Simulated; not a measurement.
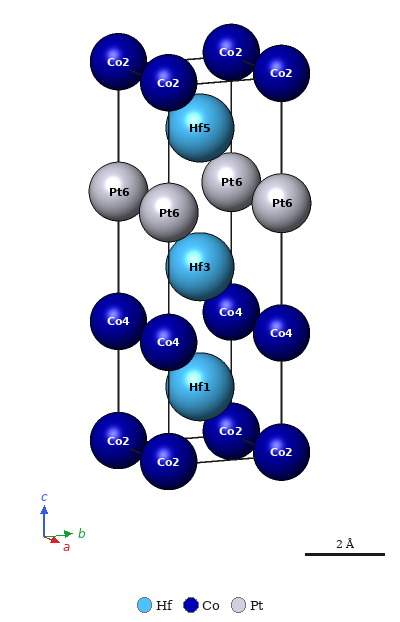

**Figure 1.** The structure as given in the input (spheres-only view of the cell of the calculation, seen slightly off an axis; atoms are numbered from 1 in the order of the input).

**Single-point calculation, with input and output: Hf$_{3}$Co$_{2}$Pt**

The run: single-point calculation of Hf$_{3}$Co$_{2}$Pt (P4/mmm, 6 atoms in the cell). Method and program: DFT, PBEsol, plane waves, PAW, no spin polarisation.

The structure derives from an entry of the Crystallography Open Database. Figures and captions count atoms from 1; the log counts them from 0 in places.

### What the program printed
```
Engine: dft, x86_64-unknown-linux-gnu
Pseudopotentials: kind: paw
Pseudopotential: Hf, paw, valence charge 26, recommended cutoff 420 eV (normal), Hf.paw
Pseudopotential: Co, paw, valence charge 17, recommended cutoff 420 eV (normal), Co.paw
Pseudopotential: Pt, paw, valence charge 18, recommended cutoff 420 eV (normal), Pt.paw
Functional definition: PBEsol
  exchange = pbesol_x
  correlation = pbesol_c
Crystal: 6 atoms, lattice volume = 95.908 Å³
Basis set: ecut = 420 eV, 1889 PW (Γ), exchange–correlation on 48×48×144 points (8 copies of the dense FFT grid, shifted against one another)
Bands: 78, of which v1, the nominal top of the filled ones, is band 65 counted from 1 (64 counted from 0)
Symmetry: 16 space group operations
Space group: P4/mmm (ITA 123), of the structure as read, at distance tolerance 4.6e-5 Å
k-points: 42 of 576
Non-local potential: Hf, projectors of the file, l = 0: 3, l = 1: 2, l = 2: 2, l = 3: 3
Non-local potential: Co, projectors of the file, l = 0: 3, l = 1: 2, l = 2: 3, l = 3: 1
Non-local potential: Pt, projectors of the file, l = 0: 3, l = 1: 2, l = 2: 2, l = 3: 1
PAW form: soft (Blöchl's): semilocal exchange-correlation on the pseudo side does not see the compensation charge
PAW frozen core: Hf, regenerated for the run's functional, and the local potential with it (the file was generated under x = pbe(κ = 0.804, μ = 0.2195149727645171), c = pbe(β = 0.06672455060314922))
PAW frozen core: Co, regenerated for the run's functional, and the local potential with it (the file was generated under x = pbe(κ = 0.804, μ = 0.2195149727645171), c = pbe(β = 0.06672455060314922))
PAW frozen core: Pt, regenerated for the run's functional, and the local potential with it (the file was generated under x = pbe(κ = 0.804, μ = 0.2195149727645171), c = pbe(β = 0.06672455060314922))
PAW one-centre angular grid: Hf, 590 points (default); XC on 64 Gauss nodes
PAW one-centre angular grid: Co, 590 points (default); XC on 64 Gauss nodes
PAW one-centre angular grid: Pt, 590 points (default); XC on 64 Gauss nodes
Initial density: superposition of atomic densities (neutral atoms: chi_scale 0, normalization atom), corrected by the library's trained network
Initial wavefunctions: pseudopotential atomic-orbital guess
Functional: x = pbesol(κ = 0.804, μ = 0.12345679012345678), c = pbesol(β = 0.046)
SCF iter   1: F=—  HF=-69367.200166 eV  |F-HF|=—  |Δ(HF+E_count)|=         —  Δρ=2.50e-2  dr2=4.90e-1  ethr=1.77e-3  ⟨swp⟩=5.0  Hψ=9550  notcnv=0  defer=34
preconditioner: auto → Kerker (q_TF=auto, 2.870 Å⁻¹)  [metal: no gap  n_scr=40 (ndim 8)  ℏωp=37.9 eV  f_vac=0.000]
SCF iter   2: F=—  HF=-69367.362010 eV  |F-HF|=—  |Δ(HF+E_count)|=   1.62e-1  Δρ=6.72e-2  dr2=3.96e0  ethr=3.77e-4  ⟨swp⟩=2.9  Hψ=7223  notcnv=0  defer=238  recentre
SCF iter   3: F=—  HF=-69367.173764 eV  |F-HF|=—  |Δ(HF+E_count)|=   1.88e-1  Δρ=3.37e-3  dr2=1.23e-2  ethr=3.77e-4  ⟨swp⟩=2.5  Hψ=3987  notcnv=0  defer=238
SCF iter   4: F=—  HF=-69367.172656 eV  |F-HF|=—  |Δ(HF+E_count)|=   1.11e-3  Δρ=1.05e-3  dr2=1.21e-3  ethr=9.44e-6  ⟨swp⟩=2.1  Hψ=4691  notcnv=0  defer=234
SCF iter   5: F=—  HF=-69367.172577 eV  |F-HF|=—  |Δ(HF+E_count)|=   7.92e-5  Δρ=1.19e-3  dr2=1.07e-3  ethr=9.34e-7  ⟨swp⟩=2.0  Hψ=4174  notcnv=0  defer=234
SCF iter   6: F=—  HF=-69367.172504 eV  |F-HF|=—  |Δ(HF+E_count)|=   7.26e-5  Δρ=2.10e-4  dr2=5.74e-5  ethr=8.19e-7  ⟨swp⟩=2.0  Hψ=4488  notcnv=0  defer=234
SCF iter   7: F=—  HF=-69367.172469 eV  |F-HF|=—  |Δ(HF+E_count)|=   3.55e-5  Δρ=5.74e-4  dr2=3.31e-4  ethr=4.42e-8  ⟨swp⟩=2.0  Hψ=5885  notcnv=0  defer=234
SCF iter   8: F=—  HF=-69367.172462 eV  |F-HF|=—  |Δ(HF+E_count)|=   7.11e-6  Δρ=3.96e-4  dr2=1.54e-4  ethr=4.42e-8  ⟨swp⟩=2.0  Hψ=4488  notcnv=0  defer=234
SCF iter   9: F=—  HF=-69367.172455 eV  |F-HF|=—  |Δ(HF+E_count)|=   6.47e-6  Δρ=1.41e-5  dr2=8.56e-7  ethr=4.42e-8  ⟨swp⟩=2.0  Hψ=3745  notcnv=0  defer=234
SCF iter  10: F=—  HF=-69367.172455 eV  |F-HF|=—  |Δ(HF+E_count)|=   7.28e-9  Δρ=2.42e-5  dr2=4.19e-7  ethr=6.59e-10  ⟨swp⟩=2.0  Hψ=3834  notcnv=0  defer=234
SCF iter  11: F=—  HF=-69367.172455 eV  |F-HF|=—  |Δ(HF+E_count)|=   1.32e-8  Δρ=1.34e-5  dr2=2.12e-7  ethr=3.22e-10  ⟨swp⟩=2.0  Hψ=3904  notcnv=0  defer=234
SCF iter  12: F=—  HF=-69367.172455 eV  |F-HF|=—  |Δ(HF+E_count)|=   4.47e-9  Δρ=1.35e-5  dr2=2.00e-7  ethr=1.63e-10  ⟨swp⟩=1.3  Hψ=3056  notcnv=0  defer=234
SCF iter  13: F=-69367.172455 eV  HF=-69367.172455 eV  |F-HF|=3.94e-8  |Δ(HF+E_count)|=   6.32e-9  Δρ=6.64e-6  dr2=4.27e-8  ethr=7.69e-11  ⟨swp⟩=5.0  Hψ=10855  notcnv=0
SCF 1 converged in 13 iterations: F = -69367.172455 eV  dr2 = 4.27e-8
  greatest PAW one-centre occupation: 1.000 electrons in one spin orbital (limit 2), on the Co atom at site 3 (counted from 0), in its partial waves of l = 1
```

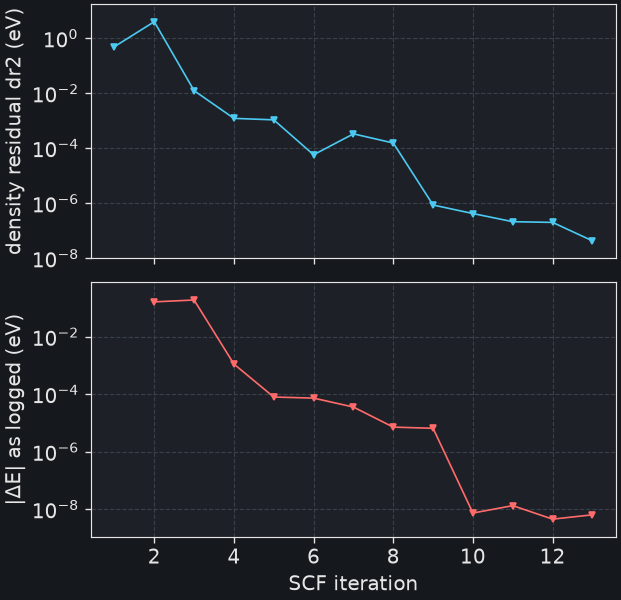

**Figure 2.** Convergence of the self-consistent field: density residual dr2 and size of the energy change against the SCF iteration. The residual falls unevenly and jumps up by a factor of two or more 2 times on the way down.

```
SCF converged after 13 iterations
Free energy (F): -69367.172455 eV
Harris-Foulkes:  -69367.172455 eV  (|F-HF|=3.94e-8)
Internal energy: -69367.172079 eV  (E = F + TS)
E sigma→0 (E₀):  -69367.172455 eV
Entropy (-TS):   -0.000376 eV (-0.063 meV/atom)
Fermi energy:    21.990617 eV
--- Per-component energies (eV) ---
  E_band       = -269.333704
  E_kinetic    = 2832.955798
  E_local      = -21582.274567  (includes V_loc(G=0)·N_el)
  E_nonlocal   = -2599.566416
  E_hartree    = 9808.774008
  E_xc         = -1474.216330
  E_vxc        = -1516.027258  (∫ρ·V_xc dr)
  E_paw        = -32709.657568  (= ΣΔE_a)
  E_vpaw       = 2978.014010  (= ΣTr[D̂ρ^β])
  E_aug_tail   = 0.000362  (compensation charges beyond the density's cutoff)
  E_ewald      = -23647.604461
  E_core_change = 4.417094  (= ΣΔE_core)
  E_smearing   = -0.000376  (= −TS)
  E_closure    = 0.000000  (closes the sum)
  Σ components = -69367.172455   (vs F -69367.172455, Δ=0.00e0)
--- Forces (eV/Å), atoms counted from 1 ---
  atom   1  Hf    -0.00000000    -0.00000000     0.00000000
  atom   2  Co    -0.00000000     0.00000000     0.02173973
  atom   3  Hf     0.00000000     0.00000000     0.03709357
  atom   4  Co     0.00000000     0.00000000    -0.02173973
  atom   5  Hf    -0.00000000     0.00000000    -0.03709357
  atom   6  Pt    -0.00000000     0.00000000     0.00000000
  max |Σ_I F_I| component: 6.94e-18 eV/Å
--- Stress (GPa, compression-positive) ---
       -0.598984      -0.000000       0.000000
       -0.000000      -0.598984       0.000000
        0.000000       0.000000       1.331456
  P = ⅓ Tr σ = 0.0445 GPa (0.445 kbar)
--- Band table (eV; the first three rows and the last of 42) ---
  k-point 0: bands = ["-76.9165", "-72.4845", "-72.4840", "-40.0700", "-40.0687", "-39.7403", "-35.9301", "-35.9300", "-35.9293", "-35.9293", "-35.8981", "-35.8919", "-31.0998", "-31.0804", "-31.0803", "-8.9006", "-8.8315", "-8.5469", "-8.5455", "-8.5452", "-8.5448", "-8.4070", "-8.2291", "-8.2282", "9.9690", "9.9721", "9.9777", "9.9821", "9.9854", "9.9857", "9.9868", "9.9871", "10.0071", "10.0087", "10.0089", "10.0112", "10.0127", "10.0128", "10.3012", "10.3019", "10.3200", "10.3204", "10.3364", "10.3376", "10.3378", "13.2680", "14.9891", "15.8919", "16.5176", "16.5731", "18.4133", "18.4656", "18.5989", "18.6384", "18.7791", "19.1209", "19.3288", "20.5200", "20.5363", "20.5989", "20.6199", "20.6899", "20.8356", "21.5400", "21.6968", "21.9843", "22.7026", "23.0197", "23.2512", "23.8138", "23.9096", "24.3990", "24.4543", "25.8750", "26.6937", "26.8670", "26.9996", "27.1365"]
  k-point 1: bands = ["-76.9165", "-72.4845", "-72.4840", "-40.0699", "-40.0688", "-39.7403", "-35.9301", "-35.9300", "-35.9293", "-35.9293", "-35.8981", "-35.8919", "-31.0998", "-31.0804", "-31.0803", "-8.9396", "-8.7793", "-8.5465", "-8.5457", "-8.5456", "-8.5447", "-8.4201", "-8.2291", "-8.2282", "9.9689", "9.9720", "9.9778", "9.9823", "9.9854", "9.9857", "9.9868", "9.9872", "10.0070", "10.0089", "10.0091", "10.0112", "10.0124", "10.0127", "10.3012", "10.3017", "10.3200", "10.3204", "10.3364", "10.3376", "10.3378", "13.4544", "14.3868", "16.2988", "16.5225", "16.9495", "18.2444", "18.3618", "18.4814", "18.6151", "18.6851", "19.2871", "19.3295", "20.4990", "20.5542", "20.5971", "20.6212", "20.6862", "20.8291", "21.2262", "21.3535", "22.3715", "22.8905", "23.1017", "23.3117", "23.5088", "23.7115", "24.8487", "25.2561", "25.7985", "26.2861", "26.4127", "26.7502", "27.0691"]
  k-point 2: bands = ["-76.9163", "-72.4844", "-72.4839", "-40.0670", "-40.0654", "-39.7371", "-35.9314", "-35.9310", "-35.9299", "-35.9292", "-35.8984", "-35.8919", "-31.0993", "-31.0885", "-31.0797", "-8.8913", "-8.8233", "-8.6143", "-8.6100", "-8.5408", "-8.5390", "-8.4009", "-8.2958", "-8.2228", "9.9712", "9.9756", "9.9787", "9.9819", "9.9829", "9.9850", "9.9900", "9.9912", "10.0027", "10.0061", "10.0078", "10.0089", "10.0093", "10.0132", "10.3018", "10.3062", "10.3168", "10.3243", "10.3317", "10.3352", "10.3380", "13.5706", "15.2217", "16.0521", "16.6447", "16.7785", "18.4023", "18.4906", "18.6075", "18.6650", "18.9009", "19.1319", "19.2411", "20.3559", "20.4221", "20.5255", "20.5654", "20.6639", "20.7561", "21.6457", "21.9134", "22.2493", "22.5511", "22.9800", "23.2027", "23.6774", "24.0112", "24.2505", "24.5836", "25.5650", "26.0899", "26.5384", "26.8489", "27.1036"]
  k-point 41: bands = ["-76.9132", "-72.4831", "-72.4826", "-40.0226", "-40.0208", "-39.6916", "-35.9422", "-35.9421", "-35.9413", "-35.9412", "-35.8988", "-35.8904", "-31.1364", "-31.1363", "-31.0902", "-8.9653", "-8.9650", "-8.9618", "-8.9605", "-8.8176", "-8.6796", "-8.6503", "-8.6495", "-8.3239", "9.9692", "9.9696", "9.9718", "9.9718", "9.9839", "9.9919", "10.0019", "10.0037", "10.0042", "10.0074", "10.0078", "10.0102", "10.0218", "10.0225", "10.2998", "10.3000", "10.3154", "10.3301", "10.3373", "10.3377", "10.3490", "16.3093", "16.5862", "17.1390", "17.1560", "17.6904", "18.5175", "19.2582", "19.3838", "19.4431", "19.6639", "19.6708", "19.7232", "19.8941", "19.8995", "20.4245", "20.9382", "21.1176", "21.1819", "21.3876", "21.5033", "21.6990", "21.8476", "22.1944", "22.2915", "24.0362", "25.1198", "26.1937", "27.0088", "27.0619", "27.6962", "27.8427", "27.9813", "28.2760"]
```

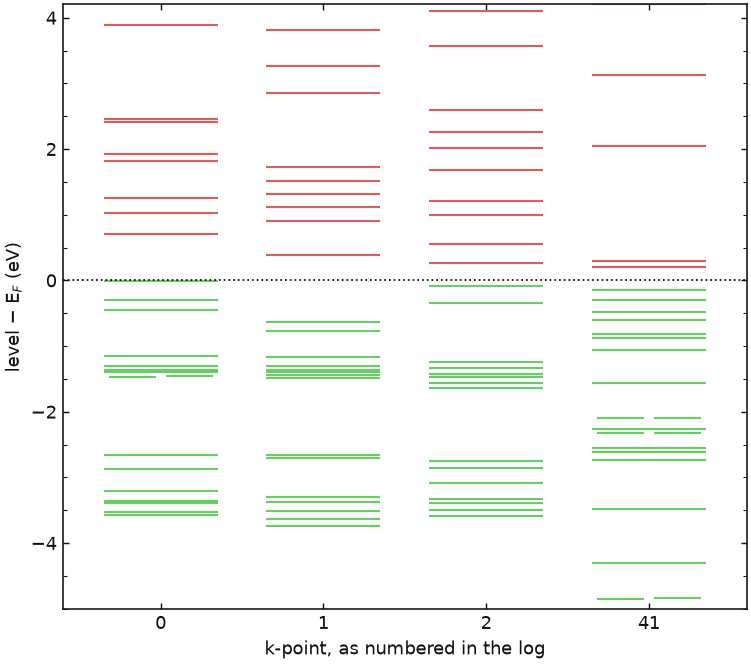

**Figure 3.** Kohn–Sham levels near the Fermi level (dotted) at the few k-points that the log prints; levels within 0.02 eV of each other stand side by side. The system is metallic on the full mesh.

This output came from the following input.

### Input file
```yaml
crystal:
  lattice:
    - [3.1317860496, 0.0, 0.0]
    - [0.0, 3.1317860496, 0.0]
    - [0.0, 0.0, 9.7784227229]
  atoms:
    - { symbol: Hf, position: [0.5, 0.5, 0.1666666667] }
    - { symbol: Co, position: [0.0, 0.0, 0.0093734808] }
    - { symbol: Hf, position: [0.5, 0.5, 0.4834846667] }
    - { symbol: Co, position: [0.0, 0.0, 0.3239598525] }
    - { symbol: Hf, position: [0.5, 0.5, 0.8498486666] }
    - { symbol: Pt, position: [0.0, 0.0, 0.6666666667] }
basis:
  ecutwfc: 420
kpoints:
  mp_grid: { grid: [12, 12, 4], shift: [0.5, 0.5, 0.5] }
hamiltonian:
  xc: pbesol
scf:
  occupations: { method: tetrahedron_uncorrected }
output:
  forces: true
  eigenvalues: true
  stress: true
```

Launch command:
```bash
dft run input.yaml --threads 2 --pin off --max-ram 5120MiB --backend cpu --events-out ev --progress --plain --runs-dir out
```

### Key numbers

- outcome: converged
- space group (tolerance 0.01 Å): P4/mmm (123)
- electrons treated: 130
- free energy: −69367.1725 eV
- Fermi energy: 21.991 eV
- gap on the k-point mesh: none (metallic)
- pressure: 0.04 GPa
- largest force (length of the vector): 0.037 eV/Å
- hardware: 2 threads of Intel Xeon (Sapphire Rapids), 192 GiB of memory available, shared host
- wall time: 14 s (CPU time 26 s)
- peak memory: 0.6 GiB

### Notes

Settings chosen away from the usual ones: scf.occupations.width removed; scf.occupations.method set to tetrahedron_uncorrected (from gaussian); kpoints.mp_grid.shift set to [0.5, 0.5, 0.5]. The run has no spin polarisation, so a magnetic state may lie lower. Spin–orbit coupling is left out, which matters for Hf and Pt.
